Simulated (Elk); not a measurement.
# NaI: which peaks come from the k-mesh?

NaI in the cubic space group Fm3̄m, with a = 6.473 Å. Two runs with PBEsol in Elk differ in the mesh of k-points alone. The plot shows ε₂, with Lorentzian lines of 0.20 eV full width.

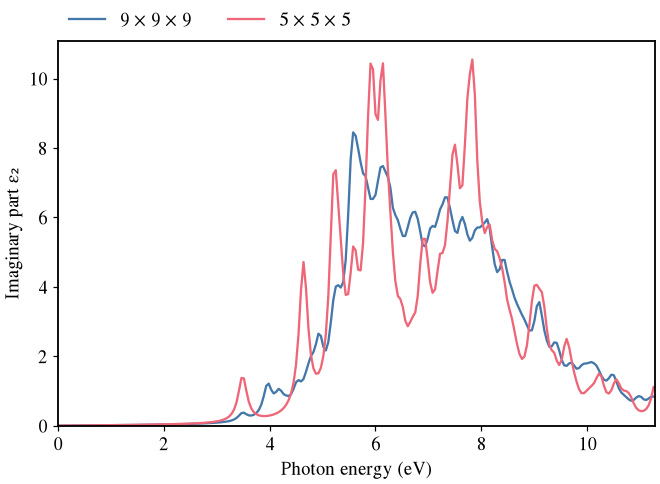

The two curves differ by up to 49 % of the tallest peak. The coarse mesh has peaks at 3.5, 4.6, 5.2 and 5.9 eV where the fine one gives less than two thirds of the height. With few points each transition shows as a line of its own, so such peaks belong largely to the sampling, not to the crystal. The finer curve still shows ripples too, so it isn't settled either. The dielectric constant ε∞ is less sensitive: 3.86 on the coarse mesh and 3.81 on the fine one.

Values given without a source come from calculations.

Wall times in the study that this comes from, which may hold more runs than are used here (Elk, PBEsol, LAPW, NaI, 2 atoms), all on 4 threads of Arm Neoverse V2, shared host:

| run | k-mesh | wall time |
| --- | --- | --- |
| SCF | 9×9×9 | 9.5 s |
| independent-particle spectrum | 9×9×9 | 0.94 s |
| SCF | 5×5×5 | 4.3 s |
| independent-particle spectrum | 5×5×5 | 0.44 s |

Each time is that of one step. Some steps read the files of earlier runs, which need not all be listed here.
